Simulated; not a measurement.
**C2H6AlFSi2: one molecule under many settings**

Aim: run C2H6AlFSi2 under a spread of inputs, and see what each costs and gives.

Computed with an electronic-structure code, Gaussian basis. Level: the settings change from run to run.

**1. The molecule**

The structure was relaxed beforehand with PBE0-D4 in a triple-zeta def2 set.

SMILES `C=[C]1[AlH][SiH2][SiH]1F`, 12 atoms, charge 0, spin multiplicity 1.

Atoms are counted from 1 here; the program's logs count them from 0.

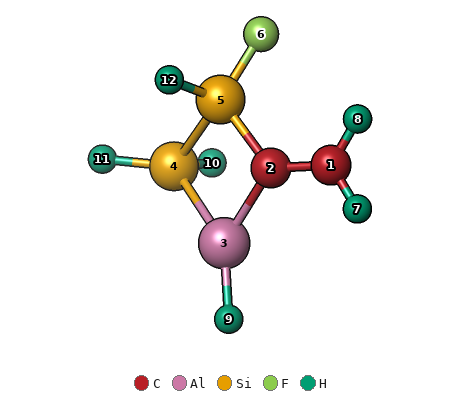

The structure; carbon red, aluminium pink, silicon amber, fluorine green, hydrogen teal; atoms are numbered from 1 in the order of the file.

As a file:

```mol
C2H6AlFSi2
  3D, bonds by distance, orders not assigned

 12 12  0  0  0  0  0  0  0  0999 V2000
   -1.6085   -0.7912   -1.3261 C   0  0
   -0.4618   -0.5016   -0.6994 C   0  0
    0.4943   -1.5037    0.6922 Al  0  0
    1.1994    0.6442    1.6393 Si  0  0
    0.3651    1.1577   -0.4991 Si  0  0
   -0.5930    2.4267   -0.7333 F   0  0
   -2.0353   -1.7941   -1.3323 H   0  0
   -2.1939   -0.0432   -1.8622 H   0  0
    0.5570   -3.0666    0.9525 H   0  0
    0.2780    1.0981    2.7209 H   0  0
    2.5932    1.0481    1.9621 H   0  0
    1.4826    1.2706   -1.4807 H   0  0
  1  2  8  0
  2  3  8  0
  3  4  8  0
  4  5  8  0
  5  6  8  0
  1  7  8  0
  1  8  8  0
  3  9  8  0
  4 10  8  0
  4 11  8  0
  5 12  8  0
  2  5  8  0
M  END
```

**2. PBE/aug-pcseg-2**

Set apart from the defaults: unrestricted orbitals, D4 dispersion.

in.yaml reads:

```yaml
crystal:
  periodic: [false, false, false]
  atoms:
    - {symbol: C, position_ang: [-1.608487, -0.791248, -1.326087]}
    - {symbol: C, position_ang: [-0.461800, -0.501606, -0.699371]}
    - {symbol: Al, position_ang: [0.494272, -1.503728, 0.692181]}
    - {symbol: Si, position_ang: [1.199428, 0.644242, 1.639298]}
    - {symbol: Si, position_ang: [0.365142, 1.157746, -0.499062]}
    - {symbol: F, position_ang: [-0.593047, 2.426745, -0.733272]}
    - {symbol: H, position_ang: [-2.035250, -1.794102, -1.332326]}
    - {symbol: H, position_ang: [-2.193891, -0.043183, -1.862241]}
    - {symbol: H, position_ang: [0.556974, -3.066624, 0.952450]}
    - {symbol: H, position_ang: [0.277988, 1.098072, 2.720919]}
    - {symbol: H, position_ang: [2.593234, 1.048081, 1.962116]}
    - {symbol: H, position_ang: [1.482637, 1.270604, -1.480703]}
basis:
  gaussian: {orbitals: aug-pcseg-2}
magnetization: {spin_polarized: true, initial_magnetization: 0}
hamiltonian: {xc: {name: PBE}, dispersion: d4}
output: {forces: true}
```

Launch:

```bash
> dft run in.yaml --threads 4 --pin off --events-out ev --progress --plain --max-ram 10444MiB
```

The program printed (excerpt; [...] marks lines left out):

```text
Functional definition: PBE
  name "PBE"
  cite "Perdew, Burke & Ernzerhof, Phys. Rev. Lett. 77, 3865 (1996) doi:10.1103/PhysRevLett.77.3865"
  parent pbe
[...]
1945 factors; their error is unknown
[...]
mean field -27227.12136549 eV, -1000.5782549760 hartree, gradient 1.2e-5 eV, S^2 0.000000; 0 other end points of the search recorded, 0 dependent functions left out
[...]
reference -27227.12145091 eV, -1000.5782581150 hartree; 34, 34 occupied and 392, 392 virtual orbitals, 1945 factors
Total energy: -27227.46960864 eV, -1000.5910526756 hartree
Atom 0 at    -1.608487    -0.791248    -1.326087 Å, force    -0.266692    -0.084701    -0.149373 eV/Å
Atom 1 at    -0.461800    -0.501606    -0.699371 Å, force     0.316188     0.023220     0.108697 eV/Å
Atom 2 at     0.494272    -1.503728     0.692181 Å, force     0.059528    -0.016056     0.065376 eV/Å
Atom 3 at     1.199428     0.644242     1.639298 Å, force     0.023591    -0.061315    -0.018464 eV/Å
Atom 4 at     0.365142     1.157746    -0.499062 Å, force     0.293948    -0.296850     0.147929 eV/Å
Atom 5 at    -0.593047     2.426745    -0.733272 Å, force    -0.377370     0.506915    -0.097183 eV/Å
Atom 6 at    -2.035250    -1.794102    -1.332326 Å, force    -0.099118    -0.205764    -0.010056 eV/Å
Atom 7 at    -2.193891    -0.043183    -1.862241 Å, force    -0.141204     0.148392    -0.108357 eV/Å
Atom 8 at     0.556974    -3.066624     0.952450 Å, force     0.000332    -0.116763     0.017207 eV/Å
Atom 9 at     0.277988     1.098072     2.720919 Å, force    -0.096651     0.050745     0.114199 eV/Å
Atom 10 at     2.593234     1.048081     1.962116 Å, force     0.147386     0.051479     0.044038 eV/Å
Atom 11 at     1.482637     1.270604    -1.480703 Å, force     0.140062     0.000698    -0.114013 eV/Å
Dipole moment:    -0.018524    -0.381534    -0.005542 e Å
```

It took 14 s on 4 threads of AMD EPYC 7B13, shared host; peak memory 1.2 GiB.

Largest force 0.639 eV/Å, dipole 1.83 D, ⟨S²⟩ 0.000.

**3. B2PLYP/def2-mTZVP**

Set apart from the defaults: atoms shaken by 0.15 Å, a grid of angular degree 11.

in.yaml reads:

```yaml
crystal:
  periodic: [false, false, false]
  atoms:
    - {symbol: C, position_ang: [-1.636127, -0.661950, -1.075714]}
    - {symbol: C, position_ang: [-0.301326, -0.315704, -0.849661]}
    - {symbol: Al, position_ang: [0.719766, -1.436117, 0.742890]}
    - {symbol: Si, position_ang: [1.299933, 0.644308, 1.566005]}
    - {symbol: Si, position_ang: [0.295666, 1.311038, -0.507825]}
    - {symbol: F, position_ang: [-0.585550, 2.321637, -0.806549]}
    - {symbol: H, position_ang: [-1.932823, -1.826609, -1.454951]}
    - {symbol: H, position_ang: [-2.676636, -0.184955, -1.765216]}
    - {symbol: H, position_ang: [0.640521, -2.981717, 1.125740]}
    - {symbol: H, position_ang: [-0.067595, 1.144569, 2.651594]}
    - {symbol: H, position_ang: [2.538589, 1.340615, 1.962820]}
    - {symbol: H, position_ang: [1.221421, 1.168739, -1.292173]}
basis:
  gaussian: {orbitals: def2-mTZVP, final_grid: {core_spheres: 5, valence_spheres: 4, degree: 11}}
hamiltonian: {xc: {name: B2PLYP}}
output: {forces: true}
```

Same command.

The program printed:

```text
Functional definition: B2PLYP
  name "B2PLYP"
  cite "Grimme, J. Chem. Phys. 124, 034108 (2006) doi:10.1063/1.2148954"
  cite "Becke, Phys. Rev. A 38, 3098 (1988) doi:10.1103/PhysRevA.38.3098"
  cite "Lee, Yang & Parr, Phys. Rev. B 37, 785 (1988) doi:10.1103/PhysRevB.37.785"
  parameter a = 0.53
  parameter c = 0.27
  exchange = (1 - a)*b88_x + a*exact_x
  correlation = (1 - c)*lyp_c + c*(mp2_os + mp2_ss)
1270 factors; integrals over basis functions are off by at most 1.2e-3 eV
mean field evaluation 1: about -27209.6823 eV, gradient 5.1e1 eV
mean field evaluation 2: about -27209.7785 eV, gradient 5.1e1 eV
mean field evaluation 4: about -27215.8440 eV, gradient 6.3e0 eV
mean field evaluation 8: about -27215.9709 eV, gradient 5.5e-1 eV
mean field evaluation 16: about -27215.9721 eV, gradient 6.5e-4 eV
mean field -27215.97209841 eV, -1000.1685269681 hartree, gradient 2.8e-6 eV, S^2 0.000000; 0 other end points of the search recorded, 0 dependent functions left out
18 core orbitals not correlated: weight in the atoms' cores, before any rotation towards them, 1.000 or more for the frozen orbitals, at most 0.000 for the correlated occupied ones
reference -27215.97234626 eV, -1000.1685360764 hartree; 16, 16 occupied and 107, 107 virtual orbitals, 1270 factors
second order -23.16310324 eV of doubles, -0.00000000 eV of singles
the calculation of the forces begins
Total energy: -27222.22638413 eV, -1000.3983677292 hartree
Atom 0 at    -1.636127    -0.661950    -1.075714 Å, force    -1.534221    -3.021624    -4.657741 eV/Å
Atom 1 at    -0.301326    -0.315704    -0.849661 Å, force    -3.881560    -3.290689     1.777432 eV/Å
Atom 2 at     0.719766    -1.436117     0.742890 Å, force    -1.133260    -0.257576    -1.819893 eV/Å
Atom 3 at     1.299933     0.644308     1.566005 Å, force    -2.444420     2.495851     1.752413 eV/Å
Atom 4 at     0.295666     1.311038    -0.507825 Å, force     5.201442   -10.388496     8.407725 eV/Å
Atom 5 at    -0.585550     2.321637    -0.806549 Å, force   -10.092568    12.370840    -3.030188 eV/Å
Atom 6 at    -1.932823    -1.826609    -1.454951 Å, force     1.213401     2.511066     1.966005 eV/Å
Atom 7 at    -2.676636    -0.184955    -1.765216 Å, force     3.313385     0.170496     2.596593 eV/Å
Atom 8 at     0.640521    -2.981717     1.125740 Å, force     0.063312     0.218267    -0.105916 eV/Å
Atom 9 at    -0.067595     1.144569     2.651594 Å, force     2.153366    -0.880870    -1.327971 eV/Å
Atom 10 at     2.538589     1.340615     1.962820 Å, force     0.104333    -0.125454     0.197483 eV/Å
Atom 11 at     1.221421     1.168739    -1.292173 Å, force     7.036791     0.198191    -5.755942 eV/Å
Dipole moment:     0.287641    -0.175966     0.053736 e Å
```

It took 4.2 s on 4 threads of AMD EPYC 7B13, shared host; peak memory 0.5 GiB.

Largest force 16.251 eV/Å, dipole 1.64 D.

**4. MP2/def2-TZVP**

This run has high accuracy.

in.yaml reads:

```yaml
crystal:
  periodic: [false, false, false]
  atoms:
    - {symbol: C, position_ang: [-1.608487, -0.791248, -1.326087]}
    - {symbol: C, position_ang: [-0.461800, -0.501606, -0.699371]}
    - {symbol: Al, position_ang: [0.494272, -1.503728, 0.692181]}
    - {symbol: Si, position_ang: [1.199428, 0.644242, 1.639298]}
    - {symbol: Si, position_ang: [0.365142, 1.157746, -0.499062]}
    - {symbol: F, position_ang: [-0.593047, 2.426745, -0.733272]}
    - {symbol: H, position_ang: [-2.035250, -1.794102, -1.332326]}
    - {symbol: H, position_ang: [-2.193891, -0.043183, -1.862241]}
    - {symbol: H, position_ang: [0.556974, -3.066624, 0.952450]}
    - {symbol: H, position_ang: [0.277988, 1.098072, 2.720919]}
    - {symbol: H, position_ang: [2.593234, 1.048081, 1.962116]}
    - {symbol: H, position_ang: [1.482637, 1.270604, -1.480703]}
basis:
  gaussian: {orbitals: def2-TZVP}
hamiltonian: {xc: {name: HF}}
correlation: {method: mp2}
accuracy: high
```

Same command.

The program printed:

```text
Functional definition: HF
  name "HF"
  cite "Fock, Z. Phys. 61, 126 (1930) doi:10.1007/BF01340294"
  parent pbe
  exchange = exact_x
  correlation = 0
4344 factors; integrals over basis functions are off by at most 2.8e-8 eV
mean field evaluation 1: about -27167.6651 eV, gradient 4.0e1 eV
mean field evaluation 2: about -27167.9326 eV, gradient 4.0e1 eV
mean field evaluation 4: about -27172.3928 eV, gradient 4.3e0 eV
mean field evaluation 8: about -27172.4911 eV, gradient 3.4e-1 eV
mean field evaluation 16: about -27172.4918 eV, gradient 3.4e-7 eV
mean field -27172.49179722 eV, -998.5706553714 hartree, gradient 2.0e-8 eV, S^2 0.000000; 0 other end points of the search recorded, 0 dependent functions left out
18 core orbitals not correlated: weight in the atoms' cores, before any rotation towards them, 1.000 or more for the frozen orbitals, at most 0.000 for the correlated occupied ones
reference -27172.49179722 eV, -998.5706553714 hartree; 16, 16 occupied and 206, 206 virtual orbitals, 4344 factors
second order -23.25374166 eV of doubles, -0.00000000 eV of singles
Total energy: -27195.74553888 eV, -999.4252146154 hartree
```

Wall time 14 s (4 threads of AMD EPYC 7B13, shared host); peak memory 1.7 GiB.

**5. r2SCAN50/x2c-TZVPPall**

This run has unrestricted orbitals, coordinates scaled by 0.96, the search for lower states set to light.

in.yaml reads:

```yaml
crystal:
  periodic: [false, false, false]
  atoms:
    - {symbol: C, position_ang: [-1.544148, -0.759598, -1.273044]}
    - {symbol: C, position_ang: [-0.443328, -0.481541, -0.671396]}
    - {symbol: Al, position_ang: [0.474501, -1.443579, 0.664493]}
    - {symbol: Si, position_ang: [1.151451, 0.618472, 1.573726]}
    - {symbol: Si, position_ang: [0.350536, 1.111437, -0.479099]}
    - {symbol: F, position_ang: [-0.569325, 2.329675, -0.703941]}
    - {symbol: H, position_ang: [-1.953840, -1.722338, -1.279033]}
    - {symbol: H, position_ang: [-2.106136, -0.041455, -1.787751]}
    - {symbol: H, position_ang: [0.534695, -2.943959, 0.914352]}
    - {symbol: H, position_ang: [0.266869, 1.054149, 2.612082]}
    - {symbol: H, position_ang: [2.489505, 1.006158, 1.883631]}
    - {symbol: H, position_ang: [1.423332, 1.219780, -1.421475]}
basis:
  gaussian: {orbitals: x2c-TZVPPall}
magnetization: {spin_polarized: true, initial_magnetization: 0}
hamiltonian: {xc: {name: r2SCAN50}}
scf: {lower_state_search: light}
output: {forces: true}
```

The command is unchanged.

The program printed (excerpt; [...] marks lines left out):

```text
Functional definition: r2SCAN50
  name "r2SCAN50"
  cite "Bursch, Neugebauer, Ehlert & Grimme, J. Chem. Phys. 156, 134105 (2022) doi:10.1063/5.0086040"
  cite "Furness, Kaplan, Ning, Perdew & Sun, J. Phys. Chem. Lett. 11, 8208 (2020) doi:10.1021/acs.jpclett.0c02405"
  cite "Furness, Kaplan, Ning, Perdew & Sun, J. Phys. Chem. Lett. 11, 9248 (2020) doi:10.1021/acs.jpclett.0c03077"
  parent r2scan
[...]
1928 factors; their error is unknown
[...]
mean field -27285.20514794 eV, -1002.7127946104 hartree, gradient 8.7e-5 eV, S^2 0.000000; 1 other end points of the search recorded, 0 dependent functions left out
[...]
reference -27285.20515884 eV, -1002.7127950110 hartree; 34, 34 occupied and 269, 269 virtual orbitals, 1928 factors
Total energy: -27285.20515884 eV, -1002.7127950110 hartree
Relativity: scalar
[...]
Atom 2 at     0.474501    -1.443579     0.664493 Å, force     0.300636    -0.615367     0.381433 eV/Å
Atom 3 at     1.151451     0.618472     1.573726 Å, force     0.423174     0.025156     0.421547 eV/Å
Atom 4 at     0.350536     1.111437    -0.479099 Å, force     0.581837     0.082618     0.082202 eV/Å
Atom 5 at    -0.569325     2.329675    -0.703941 Å, force    -1.087795     1.434674    -0.272074 eV/Å
Atom 6 at    -1.953840    -1.722338    -1.279033 Å, force    -0.593805    -1.271794    -0.060214 eV/Å
Atom 7 at    -2.106136    -0.041455    -1.787751 Å, force    -0.801452     0.927915    -0.686159 eV/Å
Atom 8 at     0.534695    -2.943959     0.914352 Å, force     0.022995    -0.781995     0.125702 eV/Å
Atom 9 at     0.266869     1.054149     2.612082 Å, force    -0.639230     0.280806     0.724801 eV/Å
Atom 10 at     2.489505     1.006158     1.883631 Å, force     0.939958     0.279067     0.245729 eV/Å
Atom 11 at     1.423332     1.219780    -1.421475 Å, force     0.775983     0.040776    -0.628996 eV/Å
Dipole moment:    -0.050080    -0.362489    -0.030918 e Å
```

Wall time 22 s (4 threads of AMD EPYC 7B13, shared host); peak memory 1.6 GiB.

Largest force 1.821 eV/Å, dipole 1.76 D, ⟨S²⟩ 0.000.

(Continued in part 2 of 2.)
